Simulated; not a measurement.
**Run report: AlSiH₅ClF, nudged elastic band**

AlSiH₅ClF, computed with RKS PBE0-D4/def2-SVPD.

Figures and captions count atoms from 1; the log counts them from 0 in places.

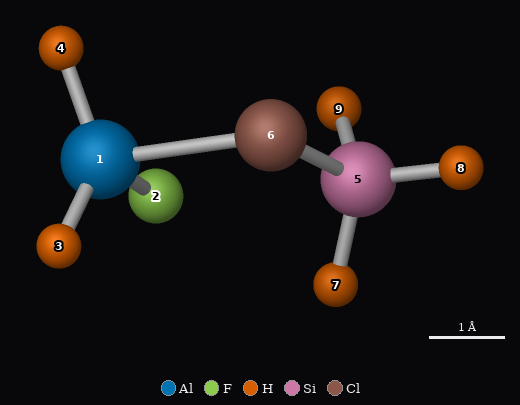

*The starting structure (ball-and-stick view, seen at a tilt; atoms are numbered from 1 in the order of the input). Sticks mark near contacts.*

**Input**
```yaml
crystal:
  periodic: [false, false, false]
  atoms:
    - {symbol: Al, position_ang: [-1.606505, -0.010612, -0.958091]}
    - {symbol: F, position_ang: [-0.452126, 1.209603, -0.952491]}
    - {symbol: H, position_ang: [-1.573920, -0.979265, -2.205834]}
    - {symbol: H, position_ang: [-2.878076, 0.243357, -0.055467]}
    - {symbol: Si, position_ang: [1.423294, 0.044955, 0.828140]}
    - {symbol: Cl, position_ang: [-0.178053, -1.327496, 0.656991]}
    - {symbol: H, position_ang: [2.040867, 0.191163, -0.499785]}
    - {symbol: H, position_ang: [2.326695, -0.657838, 1.766932]}
    - {symbol: H, position_ang: [0.897822, 1.285933, 1.419705]}
basis:
  gaussian: {orbitals: def2-SVPD}
hamiltonian: {xc: pbe0, dispersion: d4}
neb:
  images: 3
  climbing: true
  max_iterations: 25
  initial_path: idpp
  spring: 2.5
  final_atoms:
    - {symbol: Al, position_ang: [-1.552931, -0.505986, -0.719011]}
    - {symbol: F, position_ang: [-0.146267, 0.794789, -0.137394]}
    - {symbol: H, position_ang: [-1.512420, -0.257233, -2.277388]}
    - {symbol: H, position_ang: [-2.734396, -0.054909, 0.225914]}
    - {symbol: Si, position_ang: [1.328618, 0.568579, 0.604336]}
    - {symbol: Cl, position_ang: [-0.428613, -2.200225, -0.033418]}
    - {symbol: H, position_ang: [2.153142, -0.238648, -0.309255]}
    - {symbol: H, position_ang: [1.065150, -0.059215, 1.909147]}
    - {symbol: H, position_ang: [1.827716, 1.952648, 0.737171]}
```

Run on 4 threads of Arm Neoverse V1, 23 GiB of memory available, shared host.

Command:
```bash
dft run in.yaml --threads 4 --pin off --events-out ev --progress --plain --max-ram 9574MiB
```

**What the program printed**
```
Functional definition: PBE0
  name "PBE0"
  cite "Adamo & Barone, J. Chem. Phys. 110, 6158 (1999) doi:10.1063/1.478522"
  cite "Perdew, Burke & Ernzerhof, Phys. Rev. Lett. 77, 3865 (1996) doi:10.1103/PhysRevLett.77.3865"
  parent pbe
  parameter a = 0.25
  parameter kappa = 0.804
  parameter beta = 0.06672455060314922
  exchange = (1 - a)*pbe_x(kappa = kappa, mu = beta*pi^2/3) + a*exact_x
  correlation = pbe_c(beta = beta)
1364 factors; integrals over basis functions are off by at most 3.5e-4 eV
mean field evaluation 1: about -29772.6214 eV, gradient 3.6e1 eV
mean field evaluation 2: about -29768.9545 eV, gradient 6.2e1 eV
mean field evaluation 4: about -29774.8347 eV, gradient 7.3e-1 eV
mean field evaluation 8: about -29774.8439 eV, gradient 1.2e-2 eV
mean field -29774.84389967 eV, -1094.2053311988 hartree, gradient 2.8e-5 eV, S^2 0.000000; 0 other end points of the search recorded, 0 dependent functions left out
the calculation of the forces begins
reference -29774.84394459 eV, -1094.2053328495 hartree; 29, 29 occupied and 109, 109 virtual orbitals, 1364 factors
1364 factors; integrals over basis functions are off by at most 5.2e-4 eV
mean field evaluation 16: about -29773.4296 eV, gradient 3.3e1 eV
mean field -29775.07264589 eV, -1094.2137374675 hartree, gradient 7.5e-5 eV, S^2 0.000000; 0 other end points of the search recorded, 0 dependent functions left out
[... from here on the field's lines of each further geometry are left out, up to the last ...]
WARN: NEB end point (image 0): max|allowed force component| = 5.824e-1 eV/Å (the criterion of neb.relax_end_points is 1.000e-2). That is over neb.f_tol: it is no minimum, so the barrier can be far off. Relax it first
WARN: NEB end point (image 4): max|allowed force component| = 9.205e-1 eV/Å (the criterion of neb.relax_end_points is 1.000e-2). That is over neb.f_tol: it is no minimum, so the barrier can be far off. Relax it first
NEB iter   1: max|band force component| = 1.483e0 eV/Å  barrier→ = 0.7033 eV  barrier← = 0.9282 eV  Δτ_max = 0.2000 Å  (119 SCF iters)
NEB iter   2: max|band force component| = 1.336e0 eV/Å  barrier→ = 0.4284 eV  barrier← = 0.6533 eV  Δτ_max = 0.0944 Å  (82 SCF iters)
NEB iter   3: max|band force component| = 5.730e-1 eV/Å  barrier→ = 0.3234 eV  barrier← = 0.5484 eV  Δτ_max = 0.0754 Å  (79 SCF iters)
NEB iter   4: max|band force component| = 3.660e-1 eV/Å  barrier→ = 0.2968 eV  barrier← = 0.5217 eV  CI = image 2  Δτ_max = 0.0988 Å  (78 SCF iters)
NEB iter   5: max|band force component| = 1.762e-1 eV/Å  barrier→ = 0.3082 eV  barrier← = 0.5331 eV  CI = image 2  Δτ_max = 0.0571 Å  (80 SCF iters)
NEB iter   6: max|band force component| = 1.393e-1 eV/Å  barrier→ = 0.3000 eV  barrier← = 0.5250 eV  CI = image 2  Δτ_max = 0.1153 Å  (75 SCF iters)
NEB iter   7: max|band force component| = 1.084e-1 eV/Å  barrier→ = 0.2870 eV  barrier← = 0.5120 eV  CI = image 2  Δτ_max = 0.0625 Å  (79 SCF iters)
NEB iter   8: max|band force component| = 7.430e-2 eV/Å  barrier→ = 0.2857 eV  barrier← = 0.5107 eV  CI = image 2  Δτ_max = 0.0641 Å  (75 SCF iters)
NEB iter   9: max|band force component| = 2.113e-1 eV/Å  barrier→ = 0.2846 eV  barrier← = 0.5095 eV  CI = image 2  Δτ_max = 0.0321 Å  (75 SCF iters)
the calculation of the forces begins
reference -29775.05960870 eV, -1094.2132583595 hartree; 29, 29 occupied and 109, 109 virtual orbitals, 1364 factors
these checks for a lower state are left out or cut short: stability, starts, cluster_reference, orbital_swaps, neighbouring_geometries, increment
1364 factors; integrals over basis functions are off by at most 5.5e-4 eV
mean field -29775.08216411 eV, -1094.2140872555 hartree, gradient 1.3e-6 eV, S^2 0.000000; 0 other end points of the search recorded, 0 dependent functions left out
the calculation of the forces begins
reference -29775.08220844 eV, -1094.2140888845 hartree; 29, 29 occupied and 109, 109 virtual orbitals, 1364 factors
NEB iter  10: max|band force component| = 3.688e-2 eV/Å  barrier→ = 0.2841 eV  barrier← = 0.5091 eV  CI = image 2  CI's point: of a kind that is not told: the force calls were inconclusive, a negative curvature could not be distinguished from the path's own, the only one lies far off the path, or fixed occupations may fill a level only in part  Δτ_max = 0.0000 Å  (748 SCF iters)
```

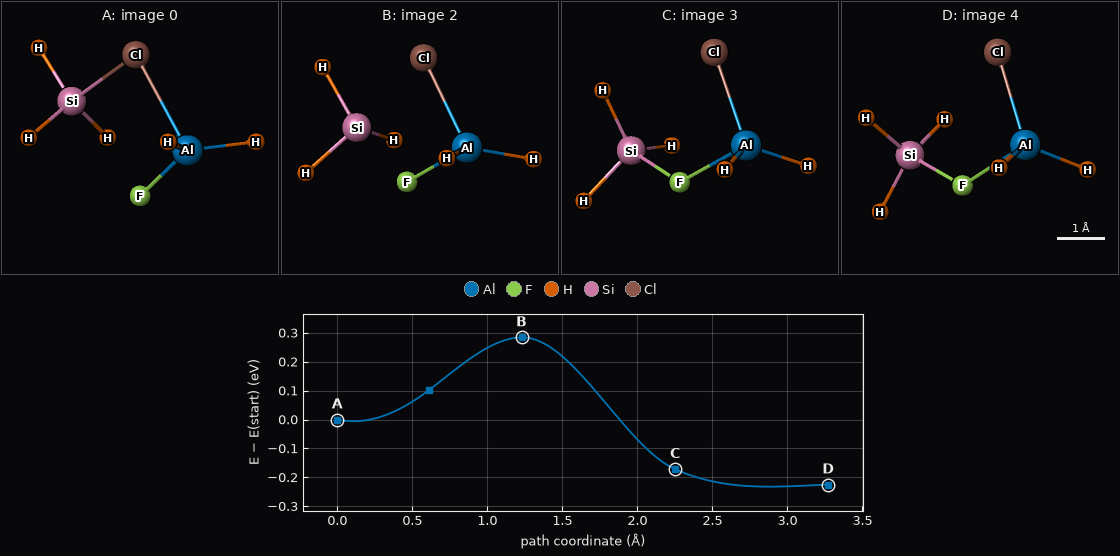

*Images of the last band (counted from 0; ball-and-stick, seen at a tilt) above the energy along the path; the line is a cubic interpolation that uses the forces.*

The highest image is number 2, 0.284 eV above the start and 0.509 eV above the end (the climbing image); the end lies 0.225 eV below the start. The path is 3.27 Å long. The band converged in 10 iterations. The end points carry forces over 0.1 eV/Å, so they aren't fully relaxed minima and the barriers are approximate.

```
Total energy: -29774.73432726 eV, -1094.2013044872 hartree
Atom 0 at    -1.573472    -0.455043    -0.696992 Å, force     0.002818     0.016359    -0.012077 eV/Å
Atom 1 at    -0.326123     0.863266    -0.415012 Å, force    -0.026878     0.006968     0.010728 eV/Å
Atom 2 at    -1.514678    -0.914112    -2.204732 Å, force     0.007116    -0.004049    -0.001887 eV/Å
Atom 3 at    -2.869976    -0.118391     0.136056 Å, force    -0.002624    -0.004560     0.001529 eV/Å
Atom 4 at     1.257761     0.436214     0.550147 Å, force     0.008436    -0.018988    -0.001622 eV/Å
Atom 5 at    -0.087629    -1.626229     0.572674 Å, force    -0.000198    -0.003345     0.008685 eV/Å
Atom 6 at     2.052471     0.330464    -0.694581 Å, force     0.005255    -0.001512    -0.003506 eV/Å
Atom 7 at     1.961945    -0.317630     1.629422 Å, force     0.000898     0.011070    -0.000745 eV/Å
Atom 8 at     1.099699     1.801259     1.123117 Å, force     0.005176    -0.001943    -0.001104 eV/Å
Dipole moment:     0.219149     0.127832     0.065596 e Å
```

**The last band as extended XYZ (Å, eV, eV/Å)**
```
9
Properties=species:S:1:pos:R:3:forces:R:3 image=0 energy=-29775.01842
Al   -1.6065   -0.0106   -0.9581   -0.5824  -0.5274  -0.0526
F    -0.4521    1.2096   -0.9525    0.5524   0.5508   0.0211
H    -1.5739   -0.9793   -2.2058    0.0074  -0.0187  -0.0315
H    -2.8781    0.2434   -0.0555   -0.0259   0.0126   0.0237
Si    1.4233    0.0450    0.8281    0.2858   0.2322   0.0382
Cl   -0.1781   -1.3275    0.6570   -0.2815  -0.2973   0.0020
H     2.0409    0.1912   -0.4998    0.0452   0.0046  -0.1378
H     2.3267   -0.6578    1.7669    0.0687  -0.0714   0.0816
H     0.8978    1.2859    1.4197   -0.0698   0.1146   0.0551
9
Properties=species:S:1:pos:R:3:forces:R:3 image=1 energy=-29774.91542
Al   -1.5973   -0.2172   -0.8225   -0.0156   0.1366  -0.0630
F    -0.3795    1.0207   -0.6432   -0.0812   0.0762  -0.1497
H    -1.5275   -0.9153   -2.2365   -0.0122  -0.0737   0.0131
H    -2.8971    0.0301    0.0401   -0.0126  -0.0134  -0.0071
Si    1.3432    0.2219    0.6800    0.0597  -0.0751   0.0530
Cl   -0.1312   -1.4280    0.6554    0.0645   0.1351   0.0811
H     2.0415    0.2190   -0.6245   -0.0386  -0.0078   0.0060
H     2.1795   -0.4672    1.6974    0.1759  -0.0417   0.0222
H     0.9684    1.5358    1.2539   -0.1399  -0.1361   0.0443
9
Properties=species:S:1:pos:R:3:forces:R:3 image=2 energy=-29774.73428
Al   -1.5735   -0.4550   -0.6970    0.0028   0.0164  -0.0121
F    -0.3261    0.8633   -0.4150   -0.0269   0.0070   0.0107
H    -1.5147   -0.9141   -2.2047    0.0071  -0.0040  -0.0019
H    -2.8700   -0.1184    0.1361   -0.0026  -0.0046   0.0015
Si    1.2578    0.4362    0.5501    0.0084  -0.0190  -0.0016
Cl   -0.0876   -1.6262    0.5727   -0.0002  -0.0033   0.0087
H     2.0525    0.3305   -0.6946    0.0053  -0.0015  -0.0035
H     1.9619   -0.3176    1.6294    0.0009   0.0111  -0.0007
H     1.0997    1.8013    1.1231    0.0052  -0.0019  -0.0011
9
Properties=species:S:1:pos:R:3:forces:R:3 image=3 energy=-29775.19010
Al   -1.5368   -0.7510   -0.5651    0.0139  -0.0510   0.0238
F    -0.3121    0.7408   -0.1342    0.0282  -0.0350   0.0969
H    -1.4696   -0.8333   -2.1432    0.0176   0.0544   0.0064
H    -2.8172   -0.3196    0.2555    0.0146  -0.0187   0.0118
Si    1.3043    0.7779    0.4492    0.0071   0.0819  -0.0338
Cl   -0.1777   -2.1298    0.4281   -0.0618  -0.1625  -0.0445
H     2.1069    0.4884   -0.7595    0.0267   0.0135  -0.0019
H     1.5530   -0.1579    1.5639   -0.1480   0.0117   0.0006
H     1.3491    2.1843    0.9054    0.1017   0.1057  -0.0592
9
Properties=species:S:1:pos:R:3:forces:R:3 image=4 energy=-29775.24338
Al   -1.4572   -0.8831   -0.5304   -0.2738   0.1633  -0.0995
F    -0.3454    0.7325   -0.1270   -0.9205  -0.0765  -0.3355
H    -1.6484   -0.6888   -2.0853    0.0029  -0.0052  -0.0335
H    -2.6010   -0.6887    0.5402   -0.0187  -0.0054   0.0274
Si    1.2132    0.8869    0.4418    0.9093   0.1011   0.3312
Cl    0.1063   -2.2390    0.0367    0.2371  -0.1826   0.0863
H     2.1007    0.2637   -0.5532    0.0709  -0.0650  -0.1037
H     1.2516    0.2627    1.7741   -0.0128  -0.0652   0.1252
H     1.3801    2.3535    0.5033    0.0057   0.1354   0.0021
```

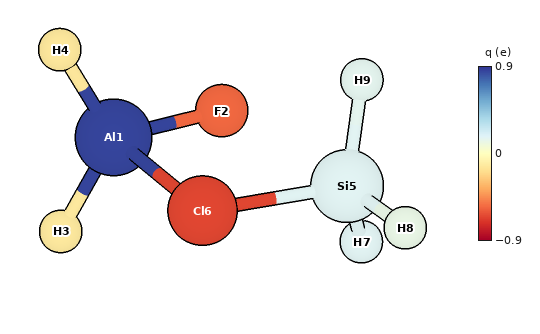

*Mulliken charges, as the colour of each atom (ball-and-stick view, seen at a tilt; atoms are numbered from 1 in the order of the input).*

By element: Al +0.85, F −0.55, H −0.13 to +0.16, Si +0.16 and Cl −0.65 e.

**Results in brief**

| quantity | value |
| --- | --- |
| outcome | converged |
| highest image above the start | 0.284 eV |
| highest image above the end | 0.509 eV |
| dipole moment (one image of the band) | 1.26 D |
| wall time | 2.3 min (CPU time 8.8 min) |
| peak memory | 0.5 GiB |
